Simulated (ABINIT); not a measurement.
**Beyond one shot: CdTe (F-43m)**

Aim: iterate the self-energy on CdTe (F-43m) and follow the gap from cycle to cycle.

Main program and level: ABINIT 10.8.3; PBE and many-body steps on it, plane waves.

**What was measured.**

- Gap 1.32 ± 0.02 eV: direct optical gap from Tauc analysis, 2.5 h deposition; UV-vis diffuse reflectance; film (electrodeposited 2.5 h on FTO, nearly stoichiometric) (“Electrodeposition of CdTe Thin Films for Solar Energy Water Splitting”, 2020, pmc:7177234).

- Gap 1.592 eV: near-band-edge L1 bound-exciton energy extrapolated to 0 K (Varshni), slightly below the true gap; temperature-dependent photoluminescence; 0 K; bulk crystal (vertical Bridgman single crystal) (“Photoluminescence characteristics of Cd1-xMnxTe single crystals grown by the vertical Bridgman method”, 2012, pmc:3275455).

- Gap 1.48 ± 0.02 eV: direct optical gap from Tauc analysis, 1.5 h deposition; UV-vis diffuse reflectance; film (electrodeposited 1.5 h on FTO, Te-rich) (“Electrodeposition of CdTe Thin Films for Solar Energy Water Splitting”, 2020, pmc:7177234).

**1. The structure**

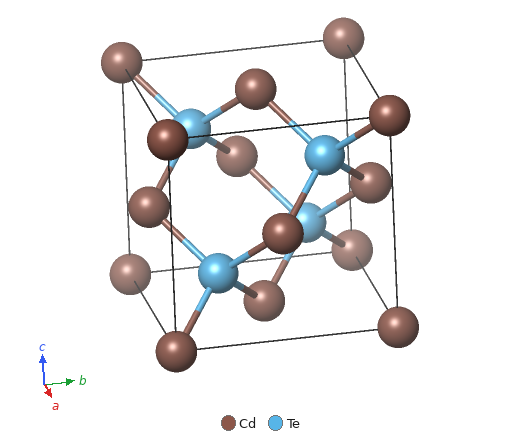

The starting structure, seen slightly off an axis (cadmium brown, tellurium blue). This picture shows the conventional cell, with its axes. Bonds to atoms that aren't drawn are left out. Some periodic images of atoms are drawn too.

Coordinates:

```cif
data_structure
_symmetry_space_group_name_H-M 'P 1'
_symmetry_Int_Tables_number 1
_cell_length_a 4.5821
_cell_length_b 4.5821
_cell_length_c 4.5821
_cell_angle_alpha 60.000
_cell_angle_beta 60.000
_cell_angle_gamma 60.000
_cell_volume 68.02
loop_
_atom_site_label
_atom_site_type_symbol
_atom_site_fract_x
_atom_site_fract_y
_atom_site_fract_z
_atom_site_occupancy
Cd1 Cd 0.00000 0.00000 0.00000 1
Te2 Te 0.25000 0.25000 0.25000 1
```

The cell and positions come from the Crystallography Open Database and are kept as given unless a step says otherwise. Spin-orbit coupling is left out unless a step names it.

**2. Empty states on the mesh, 4×4×4 mesh, 220 bands**

This step: ABINIT 10.8.3; DFT, PBE, plane waves, norm-conserving pseudopotentials.

The sums over transitions need many empty states on a uniform mesh; this step solves for them.

Input file run.abi:

```
acell 3*1.0 Angstrom
rprim 
  0.000000000000 3.240000000000 3.240000000000
  3.240000000000 0.000000000000 3.240000000000
  3.240000000000 3.240000000000 0.000000000000
ntypat 2
znucl 48 52
natom 2
typat 1 2
xred 
  0.000000000000 0.000000000000 0.000000000000
  0.250000000000 0.250000000000 0.250000000000
pp_dirpath "pseudos"
pseudos "Cd.upf, Te.upf"
ecut 47
ngkpt 4 4 4
nshiftk 1
shiftk 0 0 0
kptopt 1
chksymbreak 0
iscf -2
irdden 1
istwfk *1
nband 220
nbdbuf 20
tolwfr 1e-09
nstep 60
prtvol 0
indata_prefix "in"
outdata_prefix "out"
tmpdata_prefix "tmp"
```

Run with:

```console
$ OMP_NUM_THREADS=1 mpirun -n 8 abinit run.abi > log
```

Numbers of over 12 decimals in the logs are rounded to 6 here.

What it wrote:

```text
.Version 10.8.3 of ABINIT. v10.8.2 released Aug 2026.

 Symmetries : space group F-4 3 m (#216); Bravais cF (face-center cubic)
[... echo of the input left out ...]
== DATASET  1 ==================================================================
-   mpi_nproc: 8, omp_nthreads: 1 (-1 if OMP is not activated)

--- !DatasetInfo
iteration_state: {dtset: 1, }
dimensions: {natom: 2, nkpt: 8, mband: 220, nsppol: 1, nspinor: 1, nspden: 1, mpw: 7120, }
cutoff_energies: {ecut:  47.0, pawecutdg:  -1.0, }
[...]
3.99153    3.99153    4.04366    4.17284    4.17284    4.17284    4.23490    4.23490
   4.23490    4.24771    4.24771    4.24772    4.28593    4.28598    4.33116    4.33128
   4.33231    4.36686    4.36805    4.38242
 prteigrs : prtvol=0 or 1, do not print more k-points.

== END DATASET(S) ==============================================================
================================================================================

 -outvars: echo values of variables after computation  --------
            nband         220
             nkpt           8
          spgroup         216
 [... the other variables as echoed above ...]

 Calculation completed.
```

The job ended after 2.8 min (8 MPI ranks of Arm Neoverse N1, shared host; peak memory 0.92 GiB).

Numbers from this step:

```yaml
gap: 0.7704 eV
k_of_the_valence_top: 0, 0, 0
k_of_the_conduction_bottom: 0, 0, 0
least_direct_gap: 0.7704 eV
k_points_computed: 8
lowest_point_of_the_top_converged_band_above_the_valence_top: 100.1589 eV
```

On this mesh the gap is 0.770 eV.

The density comes from a self-consistent run that is not shown.

**3. Screening, 4×4×4 mesh, 200 bands, screening to 163.3 eV**

The RPA dielectric matrix is built and inverted for each q.

This step: RPA screening on PBE, plane waves, norm-conserving pseudopotentials.

Changes to run.abi since step 2:

```diff
@@ -20,10 +20,11 @@
 chksymbreak 0
-iscf -2
-irdden 1
 istwfk *1
-nband 220
-nbdbuf 20
-tolwfr 1e-09
-nstep 60
-prtvol 0
+occopt 1
+irdwfk 1
+optdriver 3
+nband 200
+ecuteps 6
+inclvkb 2
+awtr 1
+symchi 1
 indata_prefix "in"
```

What it wrote:

```text
.Version 10.8.3 of ABINIT. v10.8.2 released Aug 2026.

 Symmetries : space group F-4 3 m (#216); Bravais cF (face-center cubic)
[... echo of the input left out ...]
== DATASET  1 ==================================================================
-   mpi_nproc: 8, omp_nthreads: 1 (-1 if OMP is not activated)

--- !DatasetInfo
iteration_state: {dtset: 1, }
dimensions: {natom: 2, nkpt: 8, mband: 200, nsppol: 1, nspinor: 1, nspden: 1, mpw: 7120, }
cutoff_energies: {ecut:  47.0, pawecutdg:  -1.0, }
electrons: {nelect:   4.40000000E+01, charge:   0.00000000E+00, occopt:   1.00000000E+00, tsmear:   1.00000000E-02, }

 SCREENING: Calculation of the susceptibility and dielectric matrices

 Based on a program developped by R.W. Godby, V. Olevano, G. Onida, and L. Reining.
 Incorporated in ABINIT by V. Olevano, G.-M. Rignanese, and M. Torrent.
.Using double precision arithmetic ; gwpc =  8

[... cell and pseudopotentials left out ...]
--------------------------------------------------------------------------------

 ==== K-mesh for the wavefunctions ====
 Number of points in the irreducible wedge :     8
[... list of points left out ...]
 Together with 24 symmetry operations and time-reversal symmetry
 yields    64 points in the full Brillouin Zone.

 ==== Q-mesh for the screening function ====
 Number of points in the irreducible wedge :     8
[... list of points left out ...]
 Together with 24 symmetry operations and time-reversal symmetry
 yields    64 points in the full Brillouin Zone.

 setmesh: FFT mesh size selected  =    40x   40x   40
          total number of points  =        64000

 vcoul_init : cutoff-mode = AUXILIARY_FUNCTION
 q-points for optical limit:   1
     1)      0.000010    0.000020    0.000030

- screening: taking advantage of time-reversal symmetry
- Maximum band index for partially occupied states nbvw = 22
- Remaining bands to be divided among processors   nbcw = 178
- Number of bands treated by each node ~22

 Number of electrons calculated from density =   44.0000; Expected =   44.0000
 average of density, n =  0.095850
 r_s =    1.3555
 omega_plasma =   29.8642 [eV]

 calculating chi0 at frequencies [eV] :
  1    0.000000E+00    0.000000E+00
  2    0.000000E+00    2.986422E+01

--------------------------------------------------------------------------------
  q-point number  1        q = ( 0.000000, 0.000000, 0.000000) [r.l.u.]
--------------------------------------------------------------------------------
[... chi0 elements left out ...]
 For q-point:  0.000010 0.000020 0.000030
  dielectric constant =  25.8203
  dielectric constant without local fields =  27.0561

  Average fulfillment of the sum rule on Im[epsilon] for q-point    1 :     70.41  [%]
[... wings left out ...]
  q-point number  2        q = ( 0.250000, 0.000000, 0.000000) [r.l.u.]
--------------------------------------------------------------------------------
[... chi0 elements left out ...]
  Average fulfillment of the sum rule on Im[epsilon] for q-point    2 :     79.19  [%]

 [... 6 further q-points ...]
```

Run time: 6 min. Hardware: 8 MPI ranks; peak memory 4.1 GiB; 45 min of CPU time.

This step gave:

```
ε∞ with local fields, on this mesh, along the program's q direction : 25.82
the same without local fields                                       : 27.06
plasma frequency                                                    : 29.86 eV
plane waves in the screening matrix                                 : 331
```

Local fields lower ε∞ by 5 %.

**4. G0W0**

The self-energy is evaluated for the states that the input lists, and the levels follow from it, in one-shot runs by the linearised quasiparticle equation.

This step: G0W0 on PBE, plane waves, norm-conserving pseudopotentials.

Changes to run.abi since step 3:

```diff
@@ -23,8 +23,15 @@
 irdwfk 1
-optdriver 3
+optdriver 4
 nband 200
+gwcalctyp 0
+ecutsigx 47
+symsigma 1
+nkptgw 1
+kptgw 
+  0.0000000000 0.0000000000 0.0000000000
+bdgw 
+  20 26
 ecuteps 6
-inclvkb 2
-awtr 1
-symchi 1
+irdscr 1
+ppmodel 1
 indata_prefix "in"
```

What it wrote:

```text
.Version 10.8.3 of ABINIT. v10.8.2 released Aug 2026.

 Symmetries : space group F-4 3 m (#216); Bravais cF (face-center cubic)
[... echo of the input left out ...]
== DATASET  1 ==================================================================
-   mpi_nproc: 8, omp_nthreads: 1 (-1 if OMP is not activated)

--- !DatasetInfo
iteration_state: {dtset: 1, }
dimensions: {natom: 2, nkpt: 8, mband: 200, nsppol: 1, nspinor: 1, nspden: 1, mpw: 7120, }
cutoff_energies: {ecut:  47.0, pawecutdg:  -1.0, }
electrons: {nelect:   4.40000000E+01, charge:   0.00000000E+00, occopt:   1.00000000E+00, tsmear:   1.00000000E-02, }

 SIGMA: Calculation of the GW corrections

 Based on a program developped by R.W. Godby, V. Olevano, G. Onida, and L. Reining.
 Incorporated in ABINIT by V. Olevano, G.-M. Rignanese, and M. Torrent.
.Using double precision arithmetic ; gwpc =  8

[... cell and pseudopotentials left out ...]
--------------------------------------------------------------------------------

 ==== K-mesh for the wavefunctions ====
 Number of points in the irreducible wedge :     8
[... list of points left out ...]
 Together with 24 symmetry operations and time-reversal symmetry
 yields    64 points in the full Brillouin Zone.

 ==== Q-mesh for screening function ====
 Number of points in the irreducible wedge :     8
[... list of points left out ...]
 Together with 24 symmetry operations and time-reversal symmetry
 yields    64 points in the full Brillouin Zone.

 vcoul_init : cutoff-mode = AUXILIARY_FUNCTION
 q-points for optical limit:   1
     1)      0.000010    0.000020    0.000030
 setmesh: FFT mesh size selected  =    54x   54x   54
          total number of points  =       157464

 Number of electrons calculated from density =   44.0000; Expected =   44.0000
 average of density, n =  0.095850
 r_s =    1.3555
 omega_plasma =   29.8642 [eV]

 === KS Band Gaps ===
  >>>> For spin  1
   Minimum direct gap =   0.7703 [eV], located at k-point      :   0.0000  0.0000  0.0000
   Fundamental gap    =   0.7703 [eV], Top of valence bands at :   0.0000  0.0000  0.0000
                                       Bottom of conduction at :   0.0000  0.0000  0.0000
 SIGMA fundamental parameters:
 PLASMON POLE MODEL  1
 number of plane-waves for SigmaX                 7119
 number of plane-waves for SigmaC and W            331
 number of plane-waves for wavefunctions          7119
 number of bands                                   200
 number of independent spin polarizations            1
 number of spinorial components                      1
 number of k-points in IBZ                           8
 number of q-points in IBZ                           8
 number of symmetry operations                      24
 number of k-points in BZ                           64
 number of q-points in BZ                           64
 number of frequencies for dSigma/dE                 9
 frequency step for dSigma/dE [eV]                0.25
 number of omega for Sigma on real axis              0
 max omega for Sigma on real axis  [eV]           0.00
 zcut for avoiding poles [eV]                     0.10

 EPSILON^-1 parameters (SCR file):
 dimension of the eps^-1 matrix on file            331
 dimension of the eps^-1 matrix used               331
 number of plane-waves for wavefunctions          7119
 number of bands                                   200
 number of q-points in IBZ                           8
 number of frequencies                               2
 number of real frequencies                          1
 number of imag frequencies                          1

 matrix elements of self-energy operator (all in [eV])

 Perturbative Calculation

--- !SelfEnergy_ee
iteration_state: {dtset: 1, }
kpoint     : [   0.000,    0.000,    0.000, ]
spin       : 1
KS_gap     :    0.770
QP_gap     :    1.541
Delta_QP_KS:    0.771
data: !SigmaeeData |
     Band     E0 <VxcDFT>   SigX SigC(E0)      Z dSigC/dE  Sig(E)    E-E0       E
       20   5.394 -14.421 -16.441   1.237   0.799  -0.252 -15.046  -0.625   4.768
       21   5.394 -14.421 -16.441   1.237   0.799  -0.252 -15.046  -0.625   4.768
       22   5.394 -14.421 -16.441   1.237   0.799  -0.252 -15.046  -0.625   4.768
       23   6.164 -11.984  -8.100  -3.704   0.811  -0.233 -11.838   0.146   6.310
       24  10.016 -10.133  -5.910  -4.140   0.805  -0.242 -10.067   0.067  10.082
       25  10.016 -10.133  -5.910  -4.140   0.805  -0.242 -10.067   0.067  10.082
       26  10.016 -10.133  -5.910  -4.140   0.805  -0.242 -10.067   0.067  10.082

== END DATASET(S) ==============================================================
================================================================================

 -outvars: echo values of variables after computation  --------
           etotal      0.0000000000E+00
            nband         200
             nkpt           8
          spgroup         216
 [... the other variables as echoed above ...]

 Calculation completed.
```

Wall time 22 s (8 MPI ranks); peak memory 3.1 GiB; 2.7 min of CPU time.

Numbers from this step:

```yaml
g0w0_gap_on_the_points_computed: 1.542 eV
starting_gap_on_the_mesh: 0.7704 eV
k_of_the_valence_top: 0, 0, 0
k_of_the_conduction_bottom: 0, 0, 0
z_at_the_valence_top: 0.799
z_at_the_conduction_bottom: 0.811
least_direct_g0w0_gap_on_the_computed_points: 1.542 eV
```

The gap on the mesh goes from 0.77 eV to 1.54 eV, a correction of +0.77 eV.

**5. evGW0, cycle 1**

This step: evGW0 on PBE, plane waves, norm-conserving pseudopotentials.

Changes to run.abi since step 4:

```diff
@@ -25,10 +25,24 @@
 nband 200
-gwcalctyp 0
+gwcalctyp 10
 ecutsigx 47
 symsigma 1
-nkptgw 1
+nkptgw 8
 kptgw 
   0.0000000000 0.0000000000 0.0000000000
+  0.2500000000 0.0000000000 0.0000000000
+  0.5000000000 0.0000000000 0.0000000000
+  0.2500000000 0.2500000000 0.0000000000
+  0.5000000000 0.2500000000 0.0000000000
+  -0.2500000000 0.2500000000 0.0000000000
+  0.5000000000 0.5000000000 0.0000000000
+  -0.2500000000 0.5000000000 0.2500000000
 bdgw 
-  20 26
+  15 27
+  15 27
+  15 27
+  15 27
+  15 27
+  15 27
+  15 27
+  15 27
 ecuteps 6
```

What it wrote:

```text
.Version 10.8.3 of ABINIT. v10.8.2 released Aug 2026.

 Symmetries : space group F-4 3 m (#216); Bravais cF (face-center cubic)
[... echo of the input left out ...]
== DATASET  1 ==================================================================
-   mpi_nproc: 8, omp_nthreads: 1 (-1 if OMP is not activated)

--- !DatasetInfo
iteration_state: {dtset: 1, }
dimensions: {natom: 2, nkpt: 8, mband: 200, nsppol: 1, nspinor: 1, nspden: 1, mpw: 7120, }
cutoff_energies: {ecut:  47.0, pawecutdg:  -1.0, }
electrons: {nelect:   4.40000000E+01, charge:   0.00000000E+00, occopt:   1.00000000E+00, tsmear:   1.00000000E-02, }

 SIGMA: Calculation of the GW corrections

 Based on a program developped by R.W. Godby, V. Olevano, G. Onida, and L. Reining.
 Incorporated in ABINIT by V. Olevano, G.-M. Rignanese, and M. Torrent.
.Using double precision arithmetic ; gwpc =  8

[... cell and pseudopotentials left out ...]
--------------------------------------------------------------------------------

 ==== K-mesh for the wavefunctions ====
 Number of points in the irreducible wedge :     8
[... list of points left out ...]
 Together with 24 symmetry operations and time-reversal symmetry
 yields    64 points in the full Brillouin Zone.

 ==== Q-mesh for screening function ====
 Number of points in the irreducible wedge :     8
[... list of points left out ...]
 Together with 24 symmetry operations and time-reversal symmetry
 yields    64 points in the full Brillouin Zone.

 vcoul_init : cutoff-mode = AUXILIARY_FUNCTION
 q-points for optical limit:   1
     1)      0.000010    0.000020    0.000030
 setmesh: FFT mesh size selected  =    54x   54x   54
          total number of points  =       157464

 Number of electrons calculated from density =   44.0000; Expected =   44.0000
[...]
spin       : 1
KS_gap     :    4.477
QP_gap     :    5.104
Delta_QP_KS:    0.627
data: !SigmaeeData |
     Band     E_DFT   <VxcDFT>   E(N-1)  <Hhartree>   SigX  SigC[E(N-1)]    Z     dSigC/dE  Sig[E(N)]  DeltaE  E(N)_pert E(N)_diago
[...]
--- !SelfEnergy_ee
iteration_state: {dtset: 1, }
kpoint     : [  -0.250,    0.500,    0.250, ]
spin       : 1
KS_gap     :    6.450
QP_gap     :    7.592
Delta_QP_KS:    1.142
data: !SigmaeeData |
     Band     E_DFT   <VxcDFT>   E(N-1)  <Hhartree>   SigX  SigC[E(N-1)]    Z     dSigC/dE  Sig[E(N)]  DeltaE  E(N)_pert E(N)_diago
[...]
26    11.714    -9.045    11.714    20.759    -4.891    -4.288     0.805    -0.242    -9.153    -0.108    11.607    11.580
       27    15.054   -11.570    15.054    26.625    -5.943    -5.352     0.781    -0.280   -11.355     0.215    15.270    15.330

 New Fermi energy :        2.012904E-01 Ha ,    5.477390E+00 eV

 === QP Band Gaps ===
  >>>> For spin  1
   Minimum direct gap =   1.7330 [eV], located at k-point      :   0.0000  0.0000  0.0000
   Fundamental gap    =   1.7330 [eV], Top of valence bands at :   0.0000  0.0000  0.0000
                                       Bottom of conduction at :   0.0000  0.0000  0.0000

 writing QP data on file : out_QPS

 Convergence of QP corrections
 >>>>> For spin  1 <<<<<
.  kptgw no:  1; Maximum DeltaE = (   0.000   0.000) for band index:  5
.  kptgw no:  2; Maximum DeltaE = (  -1.157   0.000) for band index:  4
.  kptgw no:  3; Maximum DeltaE = (  -1.163   0.001) for band index:  3
[...]
.  kptgw no:  7; Maximum DeltaE = (  -1.156   0.000) for band index:  4
.  kptgw no:  8; Maximum DeltaE = (  -1.158  -0.000) for band index:  4

== END DATASET(S) ==============================================================
================================================================================

 -outvars: echo values of variables after computation  --------
           etotal      0.0000000000E+00
            nband         200
             nkpt           8
          spgroup         216
 [... the other variables as echoed above ...]

 Calculation completed.
```

It took 11 min on 8 MPI ranks; peak memory 4.4 GiB.

Numbers from this step:

```yaml
quasiparticle_gap_on_the_mesh: 1.733 eV
gap_of_the_density_functional_on_the_mesh: 0.7704 eV
k_of_the_valence_top: 0, 0, 0
k_of_the_conduction_bottom: 0, 0, 0
z_at_the_valence_top: 0.799
z_at_the_conduction_bottom: 0.811
least_direct_quasiparticle_gap_on_the_computed_points: 1.733 eV
```

Against G0W0 in ABINIT (4×4×4 mesh, 200 bands, screening to 163.3 eV, Godby-Needs plasmon pole), the gap moves by +0.191 eV. This first cycle still uses the starting levels; it takes the full correction, at all points of the mesh, and its linearised value is 1.542 eV.

**6. evGW0, cycle 2**

The corrected levels of the last cycle go back in.

Changes to run.abi since step 5:

```diff
@@ -50,2 +50,3 @@
 ppmodel 1
+irdqps 1
 indata_prefix "in"
```

What it wrote:

```text
.Version 10.8.3 of ABINIT. v10.8.2 released Aug 2026.

 Symmetries : space group F-4 3 m (#216); Bravais cF (face-center cubic)
[... echo of the input left out ...]
== DATASET  1 ==================================================================
-   mpi_nproc: 8, omp_nthreads: 1 (-1 if OMP is not activated)

--- !DatasetInfo
iteration_state: {dtset: 1, }
dimensions: {natom: 2, nkpt: 8, mband: 200, nsppol: 1, nspinor: 1, nspden: 1, mpw: 7120, }
cutoff_energies: {ecut:  47.0, pawecutdg:  -1.0, }
[...]
.  kptgw no:  3; Maximum DeltaE = (   0.030   0.001) for band index:  6
[...]
.  kptgw no:  7; Maximum DeltaE = (   0.054   0.000) for band index:  6
.  kptgw no:  8; Maximum DeltaE = (   0.007   0.000) for band index: 10

== END DATASET(S) ==============================================================
================================================================================

 -outvars: echo values of variables after computation  --------
           etotal      0.0000000000E+00
            nband         200
             nkpt           8
          spgroup         216
 [... the other variables as echoed above ...]

 Calculation completed.
```

The job ended after 11 min (8 MPI ranks; peak memory 4.4 GiB).

Numbers from this step:

| Item | Value |
| --- | --- |
| quasiparticle gap on the mesh | 1.63 eV |
| gap of the density functional on the mesh | 0.7704 eV |
| k of the valence top | 0, 0, 0 |
| k of the conduction bottom | 0, 0, 0 |
| least direct quasiparticle gap on the computed points | 1.63 eV |

Against the cycle before, the gap moves by −0.103 eV.

[end of part 1 of 3]

[Paths, hosts, dates, memory and timing lines, banners, echoed tables and standing remarks are left out of the program output.]

[Logs are printed without paths, hosts, clocks, repeated set-up lines and the standing remarks that a program may print on its own settings, such as how far it seeks lower states.]

[Runs of the session that timed out or met a known fault of the program may be left out.]

[Hosts, paths, dates, database ids (printed as entryN), source tags and the programs' standing remarks are cut or masked in the printed files.]

[G0W0 gaps are taken among the corrected bands and points alone; a level outside them can change the order at an edge.]

[Where the unnamed code stands beside ABINIT at settings called matched, ABINIT's density can come from a denser mesh and the files from another edition; pairs whose starting gaps differed by over 0.03 eV were left out, so agreement reads better than it is.]
